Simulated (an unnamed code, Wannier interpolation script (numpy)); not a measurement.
**CoReGe: intrinsic spin Hall effect**

Wanted: a Wannier model of CoReGe with spin–orbit coupling and its spin Hall conductivity.

Main program and level: unnamed code; PBEsol, plane waves, spinors with spin–orbit coupling; Wannier interpolation.

## Step 1: Set-up

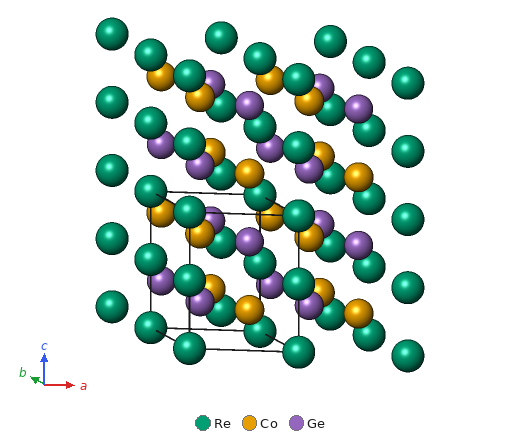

The cell as given, slightly off an axis (rhenium teal, cobalt orange, germanium purple). 2×2×2 cells are drawn. Some periodic images of atoms are drawn too.

Invented: MnCoGe (P6_3/mmc) with Re for Mn.

 

## Step 2: Self-consistent run

Anomalous and spin Hall currents need spin–orbit coupling here, so the states are spinors from the start. The run fixes the density and the energy scale for the windows of the Wannier step. With the coupling on, the direction of the moments lowers the symmetry and decides which components may be finite. A path through the zone is solved too, as a test for the model.

Starting order: parallel moments, majority spin along (0.00, 0.00, 1.00).

The input, input.yaml:

```yaml
crystal:
  lattice:
    - [4.199081, 0.0, 0.0]
    - [-2.09954, 3.63651, 0.0]
    - [0.0, 0.0, 5.279598]
  atoms:
    - { symbol: Re, position: [0.0, 0.0, 0.0] }
    - { symbol: Re, position: [0.0, 0.0, 0.5] }
    - { symbol: Co, position: [0.33333333, 0.66666667, 0.75], spin: 2.0, spin_axis: [0.0, 0.0, 1.0] }
    - { symbol: Co, position: [0.66666667, 0.33333333, 0.25], spin: 2.0, spin_axis: [0.0, 0.0, 1.0] }
    - { symbol: Ge, position: [0.66666667, 0.33333333, 0.75] }
    - { symbol: Ge, position: [0.33333333, 0.66666667, 0.25] }
kpoints:
  mp_grid: { grid: [5, 5, 3] }
  band_path:
    path:
      - [0.0, 0.0, 0.0]
      - [0.5000000571, 3.3e-09, 0.0]
      - [0.3333333714, 0.3333332985, 0.0]
      - [0.0, 0.0, 0.0]
      - [0.0, 0.0, 0.5]
      - [0.5000000571, 3.3e-09, 0.5]
    npoints: 15
scf:
  occupations: { method: fermi_dirac, width: 0.05 }
  n_extra_bands: 50
  max_iter: 120
hamiltonian:
  xc: pbesol
  pseudopotentials: { kind: nc_fr }
magnetization:
  noncollinear: true
  spin_orbit: true
basis:
  ecutwfc: 910.0
output:
  write_bands: true
  eigenvalues: true
checkpoint:
  write: ck
```

Started as:

```
$ dft run input.yaml --threads 4 --pin off --max-ram 18432MiB --backend cpu --events-out ev --progress --plain --runs-dir out
```

Numbers of over 12 decimals in the logs are rounded to 6 here.

Log:

```text
Warning: basis.ecutwfc = 910 eV is below the records' recommended 1306.14654 eV, and the density's cutoff is lower with it unless basis.ecutrho_ratio is high enough to keep the records' density cutoff: compare with a run at a higher cutoff
scf.n_extra_bands = 50 over 92 filled bands (N_el = 92.0): the run solves 142 bands
Engine: dft, aarch64-unknown-linux-gnu
Pseudopotentials: kind: nc_fr
Pseudopotential: Re, nc_fr, valence charge 15, recommended cutoff 979.609905 eV (normal), Re.nc_fr.paw (PseudoDojo's, or run here from an input of PseudoDojo's: the run reads no file of this project's for it)
Pseudopotential: Co, nc_fr, valence charge 17, recommended cutoff 1306.14654 eV (normal), Co.nc_fr.paw (PseudoDojo's, or run here from an input of PseudoDojo's: the run reads no file of this project's for it)
Pseudopotential: Ge, nc_fr, valence charge 14, recommended cutoff 1061.244064 eV (normal), Ge.nc_fr.paw (PseudoDojo's, or run here from an input of PseudoDojo's: the run reads no file of this project's for it)
Functional definition: PBEsol
  exchange = pbesol_x
  correlation = pbesol_c
Crystal: 6 atoms, lattice volume = 80.619 Å³
Basis set: ecut = 910 eV, 5011 PW (Γ)
Bands: 142, of which v1, the nominal top of the filled ones, is band 92 counted from 1 (91 counted from 0)
Symmetry: 12 space group operations + 12 with time reversal
Magnetic group: BNS 194.270 (UNI 1500), of the structure as read, at distance tolerance 4.3e-5 Å
k-points: 10 of 75
Projection manifold: j_resolved (fully-relativistic pseudo-atomic orbitals)
Non-local potential: Re, projectors of the file, l = 0: 2, l = 1: 4, l = 2: 4, l = 3: 4
Non-local potential: Co, projectors of the file, l = 0: 2, l = 1: 4, l = 2: 4
Non-local potential: Ge, projectors of the file, l = 0: 2, l = 1: 4, l = 2: 4
Initial density: superposition of atomic densities (chi_scale 0.1, normalization cell)
Starting moments: Σ|m| = 4 μB on 2 of 6 sites
Initial wavefunctions: pseudopotential atomic-orbital guess
Functional: x = pbesol(κ = 0.804, μ = 0.123457), c = pbesol(β = 0.046)
SCF iter   1: F=—  HF=-17901.442229 eV  |F-HF|=—  |Δ(HF+E_count)|=         —  Δρ=1.70e-1  dr2=2.60e1  dr2_m=5.37e0  ethr=3.10e-3  |M|=1.49e0 ∫|m|=1.62e0 μB  |m|>n=0.0e0 m-floor=0.0e0 τ_xc=0.0e0 mc-row=0.0e0  β_m=0.30  ⟨swp⟩=6.5  Hψ=7211  notcnv=0  defer=285
preconditioner: auto → Kerker (q_TF=auto, 2.789 Å⁻¹)  [metal: Δε(μ)=0.017 eV  Ē_g=19.023 eV  σ=0.050 eV  W_gap=0.08  n_scr=22 (ndim 8)  ℏωp=32.0 eV  f_vac=0.000  D(μ)=5.12/eV (n_scr^D=52)]
spin=Noncollinear: Kerker preconditioning applied to the charge; magnetization (m_x, m_y, m_z) channels mix plain (no charge-response kernel on spin).
SCF iter   2: F=—  HF=-17899.656152 eV  |F-HF|=—  |Δ(HF+E_count)|=    1.79e0  Δρ=9.45e-2  dr2=5.11e0  dr2_m=1.23e0  ethr=3.10e-3  |M|=2.44e0 ∫|m|=2.63e0 μB  |m|>n=0.0e0 m-floor=0.0e0 τ_xc=5.5e-4 mc-row=0.0e0  β_m=0.30  ⟨swp⟩=2.8  Hψ=2412  notcnv=0  defer=376
SCF iter   3: F=—  HF=-17899.262485 eV  |F-HF|=—  |Δ(HF+E_count)|=   3.94e-1  Δρ=7.77e-2  dr2=1.53e0  dr2_m=1.12e0  ethr=3.10e-3  |M|=1.95e0 ∫|m|=2.12e0 μB  |m|>n=0.0e0 m-floor=0.0e0 τ_xc=1.2e-3 mc-row=0.0e0  β_m=0.30  ⟨swp⟩=2.1  Hψ=2241  notcnv=0  defer=368
SCF iter   4: F=—  HF=-17899.125055 eV  |F-HF|=—  |Δ(HF+E_count)|=   1.37e-1  Δρ=5.07e-2  dr2=2.76e0  dr2_m=3.15e-1  ethr=1.66e-3  |M|=2.39e0 ∫|m|=2.55e0 μB  |m|>n=0.0e0 m-floor=0.0e0 τ_xc=1.4e-3 mc-row=0.0e0  β_m=1.00  ⟨swp⟩=3.0  Hψ=2165  notcnv=0  defer=368
SCF iter   5: F=—  HF=-17899.019129 eV  |F-HF|=—  |Δ(HF+E_count)|=   1.06e-1  Δρ=2.77e-2  dr2=2.01e-1  dr2_m=1.42e-1  ethr=1.66e-3  |M|=2.00e0 ∫|m|=2.17e0 μB  |m|>n=0.0e0 m-floor=0.0e0 τ_xc=2.3e-3 mc-row=0.0e0  β_m=0.30  ⟨swp⟩=2.0  Hψ=2209  notcnv=0  defer=368
SCF iter   6: F=—  HF=-17899.005314 eV  |F-HF|=—  |Δ(HF+E_count)|=   1.38e-2  Δρ=2.08e-2  dr2=1.14e-2  dr2_m=7.97e-2  ethr=2.19e-4  |M|=2.00e0 ∫|m|=2.17e0 μB  |m|>n=0.0e0 m-floor=0.0e0 τ_xc=2.5e-3 mc-row=0.0e0  β_m=0.30  ⟨swp⟩=2.0  Hψ=1863  notcnv=0  defer=368
Mixer restart at iter 6: flushing history
spin-set hold released at iteration 6 (site moments contracting): the magnetisation degrees of freedom join the quasi-Newton model from the next iteration; the mixer history was flushed
SCF iter   7: F=—  HF=-17899.013307 eV  |F-HF|=—  |Δ(HF+E_count)|=   7.99e-3  Δρ=1.93e-2  dr2=1.11e-2  dr2_m=6.92e-2  ethr=1.24e-5  |M|=1.94e0 ∫|m|=2.09e0 μB  |m|>n=0.0e0 m-floor=0.0e0 τ_xc=2.8e-3 mc-row=0.0e0  β_m=0.65  ⟨swp⟩=2.0  Hψ=1763  notcnv=0  defer=368
SCF iter   8: F=—  HF=-17899.028448 eV  |F-HF|=—  |Δ(HF+E_count)|=   1.51e-2  Δρ=1.31e-2  dr2=3.83e-2  dr2_m=3.16e-2  ethr=1.21e-5  |M|=1.88e0 ∫|m|=2.02e0 μB  |m|>n=0.0e0 m-floor=0.0e0 τ_xc=3.0e-3 mc-row=0.0e0  β_m=0.34  ⟨swp⟩=2.0  Hψ=1635  notcnv=0  defer=368
SCF iter   9: F=—  HF=-17899.036705 eV  |F-HF|=—  |Δ(HF+E_count)|=   8.26e-3  Δρ=9.10e-3  dr2=9.45e-5  dr2_m=1.53e-2  ethr=1.21e-5  |M|=1.72e0 ∫|m|=1.84e0 μB  |m|>n=0.0e0 m-floor=0.0e0 τ_xc=3.1e-3 mc-row=0.0e0  β_m=0.91  ⟨swp⟩=2.0  Hψ=1566  notcnv=0  defer=368
[...]
SCF iter  11: F=—  HF=-17899.050120 eV  |F-HF|=—  |Δ(HF+E_count)|=   2.96e-3  Δρ=2.07e-3  dr2=2.38e-5  dr2_m=7.97e-4  ethr=1.03e-7  |M|=1.08e0 ∫|m|=1.15e0 μB  |m|>n=0.0e0 m-floor=0.0e0 τ_xc=1.8e-3 mc-row=0.0e0  β_m=0.50  ⟨swp⟩=3.2  Hψ=2980  notcnv=0  defer=370
SCF iter  12: F=—  HF=-17899.053599 eV  |F-HF|=—  |Δ(HF+E_count)|=   3.48e-3  Δρ=1.38e-3  dr2=5.08e-5  dr2_m=3.66e-4  ethr=2.59e-8  |M|=6.24e-1 ∫|m|=6.64e-1 μB  |m|>n=0.0e0 m-floor=0.0e0 τ_xc=7.1e-4 mc-row=0.0e0  β_m=0.80  ⟨swp⟩=5.1  Hψ=3587  notcnv=0  defer=368
SCF iter  13: F=—  HF=-17899.055759 eV  |F-HF|=—  |Δ(HF+E_count)|=   2.16e-3  Δρ=1.29e-3  dr2=1.72e-3  dr2_m=3.09e-4  ethr=2.59e-8  |M|=7.49e-3 ∫|m|=1.85e-2 μB  |m|>n=0.0e0 m-floor=0.0e0 τ_xc=1.4e-5 mc-row=0.0e0  β_m=0.95  ⟨swp⟩=5.1  Hψ=3725  notcnv=0  defer=368  recentre
SCF iter  14: F=—  HF=-17899.055749 eV  |F-HF|=—  |Δ(HF+E_count)|=   1.00e-5  Δρ=7.19e-4  dr2=5.06e-4  dr2_m=9.82e-5  ethr=2.59e-8  |M|=1.13e-2 ∫|m|=1.61e-2 μB  |m|>n=0.0e0 m-floor=0.0e0 τ_xc=3.7e-6 mc-row=0.0e0  β_m=0.98  ⟨swp⟩=2.6  Hψ=2287  notcnv=0  defer=368
SCF iter  15: F=—  HF=-17899.055758 eV  |F-HF|=—  |Δ(HF+E_count)|=   9.19e-6  Δρ=2.65e-4  dr2=3.57e-5  dr2_m=2.96e-6  ethr=2.59e-8  |M|=3.33e-3 ∫|m|=4.69e-3 μB  |m|>n=0.0e0 m-floor=0.0e0 τ_xc=3.8e-7 mc-row=0.0e0  β_m=0.95  ⟨swp⟩=2.3  Hψ=1984  notcnv=0  defer=368
SCF iter  16: F=—  HF=-17899.055755 eV  |F-HF|=—  |Δ(HF+E_count)|=   3.39e-6  Δρ=3.87e-5  dr2=2.99e-7  dr2_m=3.39e-7  ethr=2.59e-8  |M|=7.15e-3 ∫|m|=7.68e-3 μB  |m|>n=0.0e0 m-floor=0.0e0 τ_xc=1.8e-7 mc-row=0.0e0  β_m=0.94  ⟨swp⟩=2.0  Hψ=1802  notcnv=0  defer=368
SCF iter  17: F=—  HF=-17899.055755 eV  |F-HF|=—  |Δ(HF+E_count)|=   3.61e-7  Δρ=2.91e-5  dr2=9.42e-7  dr2_m=1.02e-7  ethr=1.09e-10  |M|=1.47e-3 ∫|m|=1.59e-3 μB  |m|>n=0.0e0 m-floor=0.0e0 τ_xc=1.4e-8 mc-row=0.0e0  β_m=0.94  ⟨swp⟩=13.3  Hψ=8362  notcnv=0
SCF iter  18: F=—  HF=-17899.055755 eV  |F-HF|=—  |Δ(HF+E_count)|=   3.50e-9  Δρ=2.28e-5  dr2=4.96e-7  dr2_m=2.70e-8  ethr=3.25e-10  |M|=1.44e-3 ∫|m|=1.54e-3 μB  |m|>n=0.0e0 m-floor=0.0e0 τ_xc=2.7e-9 mc-row=0.0e0  β_m=0.79  ⟨swp⟩=2.0  Hψ=1962  notcnv=0
SCF iter  19: F=—  HF=-17899.055755 eV  |F-HF|=—  |Δ(HF+E_count)|=   2.00e-8  Δρ=6.75e-6  dr2=5.03e-8  dr2_m=5.03e-9  ethr=1.09e-10  |M|=1.12e-3 ∫|m|=1.20e-3 μB  |m|>n=0.0e0 m-floor=0.0e0 τ_xc=1.7e-9 mc-row=0.0e0  β_m=0.87  ⟨swp⟩=2.0  Hψ=3010  notcnv=0
SCF iter  20: F=-17899.055755 eV  HF=-17899.055755 eV  |F-HF|=2.79e-9  |Δ(HF+E_count)|=   6.17e-9  Δρ=2.00e-6  dr2=3.07e-9  dr2_m=9.15e-11  ethr=5.46e-11  |M|=6.40e-5 ∫|m|=6.77e-5 μB  |m|>n=0.0e0 m-floor=0.0e0 τ_xc=7.7e-12 mc-row=0.0e0  ⟨swp⟩=3.1  Hψ=2544  notcnv=0
WARN: the starting moments were not kept: the SCF closed with an absolute magnetisation of 6.7e-5 μB, where they sum to 4 μB in size (2 sites). That is at most 0.1 of that sum. Measured as dr2_m measures the in/out step, that magnetisation stands 1.3e-9 eV from none, at or under the dr2_threshold of 1.0e-7 eV: it is no larger than a step whose dr2_m would equal this threshold. The system may hold no moment; this SCF  [...]
SCF 1 converged in 20 iterations: F = -17899.055755 eV  dr2 = 3.07e-9
NSCF: frozen V_eff on 76 k-points
SCF converged after 20 iterations
Magnetization: |M| = 0.0001 μB,  M = (+0.0000, -0.0000, -0.0001) μB
Absolute magnetization: 0.0001 μB (∫|m|)
  site 0: m = (+0.0000, +0.0000, -0.0000) μB, |m| = 0.0000 μB  (R = 1.09 Å)
  site 1: m = (-0.0000, -0.0000, -0.0000) μB, |m| = 0.0000 μB  (R = 1.09 Å)
  site 2: m = (+0.0000, -0.0000, -0.0000) μB, |m| = 0.0000 μB  (R = 1.00 Å)
  site 3: m = (-0.0000, +0.0000, -0.0000) μB, |m| = 0.0000 μB  (R = 1.00 Å)
  site 4: m = (-0.0000, -0.0000, +0.0000) μB, |m| = 0.0000 μB  (R = 1.00 Å)
  site 5: m = (+0.0000, +0.0000, +0.0000) μB, |m| = 0.0000 μB  (R = 1.00 Å)
Free energy (F): -17899.055755 eV
Harris-Foulkes:  -17899.055755 eV  (|F-HF|=2.79e-9)
Internal energy: -17898.988689 eV  (E = F + TS)
E sigma→0 (E₀):  -17899.022222 eV
Entropy (-TS):   -0.067067 eV (-11.178 meV/atom)
Fermi energy:    20.116364 eV
--- Per-component energies (eV) ---
  E_band       = -694.709120
  E_kinetic    = 8644.193330
  E_local      = -10985.990757  (includes V_loc(G=0)·N_el)
  E_nonlocal   = -3412.016596
  E_hartree    = 3841.655857
  E_xc         = -3629.660610
  E_vxc        = -2624.209695  (∫ρ·V_xc dr)
  E_ewald      = -12357.169913
  E_smearing   = -0.067067  (= −TS)
  E_closure    = -0.000000  (closes the sum)
  Σ components = -17899.055755   (vs F -17899.055755, Δ=0.00e0)
--- Band table (eV; the first three rows and the last of 10) ---
  k-point 0: bands = [... 88 lower, 20.5168, 20.5168, 20.6014, 20.6014, 21.6100, 21.6100, 21.8486, 21.8486, ... 46 higher]
  k-point 1: bands = [... 88 lower, 20.0730, 20.0730, 20.1579, 20.1579, 20.4280, 20.4280, 20.6476, 20.6476, ... 46 higher]
  k-point 2: bands = [... 88 lower, 19.9383, 19.9383, 20.4663, 20.4663, 21.2798, 21.2798, 21.6438, 21.6438, ... 46 higher]
  k-point 9: bands = [... 88 lower, 19.5505, 19.5505, 19.8193, 19.8193, 20.0718, 20.0718, 20.4137, 20.4137, ... 46 higher]
```

Run time: 4.3 min. Hardware: 4 threads of Arm Neoverse V1, shared host; peak memory 3.4 GiB.

Read from the output:

```
Fermi energy  : 20.12 eV
magnetization : 0 μB
```

The spin moment about the atom, smooth weight 0.5 Å wide vanishes on all atoms.

The moments are lost.

The cutoff lies under the one recommended for these potentials, to save time; total energies need not be converged at it.

## Step 3: Wannier functions

Hall sums need up to millions of k-points, far too many to solve directly. Wannier functions carry the Hamiltonian from a coarse mesh to any point. States in the frozen window are kept exactly on the mesh, and the wide outer window gives the s and p orbitals states to project on.

Trial orbitals: Re 6s, Re 6p, Re 5d, Co 4s, Co 4p, Co 3d, Ge 4s and Ge 4p (88 spinor functions). The windows are counted from the Fermi energy of the run before: outer to 44.0 eV above it, frozen to 2.0 eV.

input.yaml, the sections that differ from step 2:

```yaml
kpoints:
  mp_grid: { grid: [5, 5, 3] }
checkpoint:
  read: ck
  post_process_only: true
output:
  wannier:
    kmesh: [3, 3, 3]
    projections:
      - { species: Re, l: s, shell: 6 }
      - { species: Re, l: p, shell: 6 }
      - { species: Re, l: d, shell: 5 }
      - { species: Co, l: s, shell: 4 }
      - { species: Co, l: p, shell: 4 }
      - { species: Co, l: d, shell: 3 }
      - { species: Ge, l: s, shell: 4 }
      - { species: Ge, l: p, shell: 4 }
    seedname: w
    disentanglement: { window: [7.27, 64.14], frozen_window: [7.27, 22.12] }
# crystal, scf, hamiltonian, magnetization, basis: as in step 2
```

Log:

```text
[...]
Re: the file doesn't list 6p, so it is added from the neutral free atom
Co: the file doesn't list 4p, so it is added from the neutral free atom
[...]
Crystal: 6 atoms, lattice volume = 80.619 Å³
Basis set: ecut = 910 eV, 5011 PW (Γ)
Bands: 142, of which v1, the nominal top of the filled ones, is band 92 counted from 1 (91 counted from 0)
Symmetry: 12 space group operations + 12 with time reversal
[...]
k-points: 10 of 75
Projection manifold: j_resolved (fully-relativistic pseudo-atomic orbitals)
[...]
Stability of the state it starts from, as read at its close in the noncollinear treatment: not read negative (Ritz values of 1 − χ₀K, real part plus size of imaginary part, from 0.054 to 0.069, by its mixing steps under the symmetry group of the SCF that read it)
Starting moments: Σ|m| = 4 μB on 2 of 6 sites; this step starts from the density that it was given
[...]
NSCF: frozen V_eff on 10 k-points
SCF 1: post-processed at a frozen density
[...]
WARN: eigensolver did not converge (k=0): 4 band(s) unlocked after 20 sweeps at ethr=3.47e-12 eV (storage-precision floor; scheduled 1.00e-12 eV) (lowest unlocked band 138, counted from 0; max residual 5.25e-5 eV among the unlocked bands, 5.25e-5 eV over every band; other slots of this pass that fall short are told together in one closing line; warning suppressed until the next SCF loop or pass starts)
WARN: eigensolver did not converge in 2 slots of this pass, the one above among them; of largest residual over every band (k=5): 4 band(s) unlocked (lowest unlocked band 138, counted from 0; max residual 1.19e-3 eV among the unlocked bands, 1.19e-3 eV over every band); of lowest unlocked band (k=0): band 138
the Wannier pass solved 8 of the 27 points of its mesh, and has the states at the others by symmetry: states obtained by the crystal's operations at points that were solved too leave a residual of 8.33e-13 eV (read by the count's bands and the next), within 8.33e-6 eV
[...]
post-processed at a frozen density (a non-self-consistent diagonalisation pass)
Frozen density: held to its close (this run's Kohn–Sham map moves it by 1.016 times the closing residual that it is held to, a close tighter than 2.5e-8 e/Å³ being held as that figure; up to 4 times is held)
Magnetization: |M| = 0.0001 μB,  M = (+0.0000, +0.0000, -0.0001) μB
Absolute magnetization: 0.0001 μB (∫|m|)
  site 0: m = (+0.0000, -0.0000, -0.0000) μB, |m| = 0.0000 μB  (R = 1.09 Å)
  site 1: m = (-0.0000, +0.0000, -0.0000) μB, |m| = 0.0000 μB  (R = 1.09 Å)
  site 2: m = (+0.0000, +0.0000, -0.0000) μB, |m| = 0.0000 μB  (R = 1.00 Å)
  site 3: m = (-0.0000, -0.0000, -0.0000) μB, |m| = 0.0000 μB  (R = 1.00 Å)
  site 4: m = (-0.0000, -0.0000, +0.0000) μB, |m| = 0.0000 μB  (R = 1.00 Å)
  site 5: m = (+0.0000, +0.0000, +0.0000) μB, |m| = 0.0000 μB  (R = 1.00 Å)
Free energy (F): -17899.055755 eV
[...]
Internal energy: -17898.988689 eV  (E = F + TS)
E sigma→0 (E₀):  -17899.022222 eV
Entropy (-TS):   -0.067067 eV (-11.178 meV/atom)
Fermi energy:    20.116364 eV
[...]
--- Band table (eV; the first three rows and the last of 10) ---
  k-point 0: bands = [... 88 lower, 20.5168, 20.5168, 20.6014, 20.6014, 21.6100, 21.6100, 21.8486, 21.8486, ... 46 higher]
  k-point 1: bands = [... 88 lower, 20.0730, 20.0730, 20.1579, 20.1579, 20.4280, 20.4280, 20.6476, 20.6476, ... 46 higher]
  k-point 2: bands = [... 88 lower, 19.9383, 19.9383, 20.4663, 20.4663, 21.2798, 21.2798, 21.6438, 21.6438, ... 46 higher]
  k-point 9: bands = [... 88 lower, 19.5505, 19.5505, 19.8193, 19.8193, 20.0718, 20.0718, 20.4137, 20.4137, ... 46 higher]
```

Elapsed: 6 min, on 4 threads; peak memory 3.8 GiB; 23 min of CPU time.

The run warns that some states missed the solver's threshold; the test on the path below shows whether that reached the model.

The run wrote the overlaps, projections and energies for the next step.

(Part 1 of 2 ends here.)

[Logs and program files are shortened in this print: banners, set-up blocks, solver, clock and traceback lines can be left out without a mark of their own.]

[Logs are printed without paths, hosts, clocks, repeated set-up lines and the standing remarks that a program may print on its own settings, such as how far it seeks lower states.]

[Hosts, paths, dates, database ids (printed as entryN), source tags and the programs' standing remarks are cut or masked in the printed files.]

[Where a cell is said to come from a database of computed structures, the database is the Materials Project.]

[Lattice constants of own cells that a recipe calls measured were typed without a cited source.]
